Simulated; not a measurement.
# Phonons of MoTe₂ with LDA and PBE+D3(BJ)

MoTe₂ (space group P6₃/mmc, No. 194). Each set was computed at the lattice constants that its functional gives at zero pressure. Both runs share their settings: phonons by linear response on a 3 × 3 × 1 mesh of wavevectors (a plane-wave cutoff of 420 eV and 9 × 9 × 2 k-points).

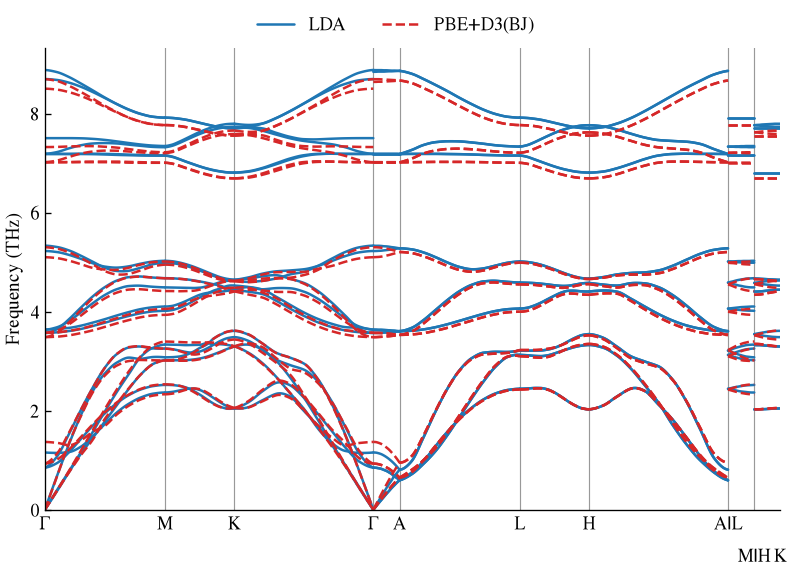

```
functional             lattice constants  highest frequency on the path
       LDA  a = 3.473 Å and c = 13.777 Å                       8.88 THz
PBE+D3(BJ)  a = 3.497 Å and c = 13.701 Å                       8.69 THz
```

LDA has the smaller cell and the higher top frequency, PBE+D3(BJ) the larger cell and the lower: 0.8 % more volume goes with a top frequency 2.1 % lower. At K the lowest branch lies at 2.05 THz (LDA) and 2.06 THz (PBE+D3(BJ)).

Along one cell axis the force constants reach over a single cell, so the dispersion in that direction is only rough.

Measured cost of the runs behind these results (DFPT phonons, Te2Mo, 6 atoms, k-mesh 9×9×2, cutoff 420 eV, q-mesh 3×3×1), on shared hosts:

| level | hardware | wall time |
| --- | --- | --- |
| LDA | 4 threads of AMD EPYC 7B13 (Zen 3) | 2.8 min |
| PBE+D3(BJ) | 4 threads of Intel Xeon at 2.50GHz (Skylake/Cascade Lake) | 16 min |
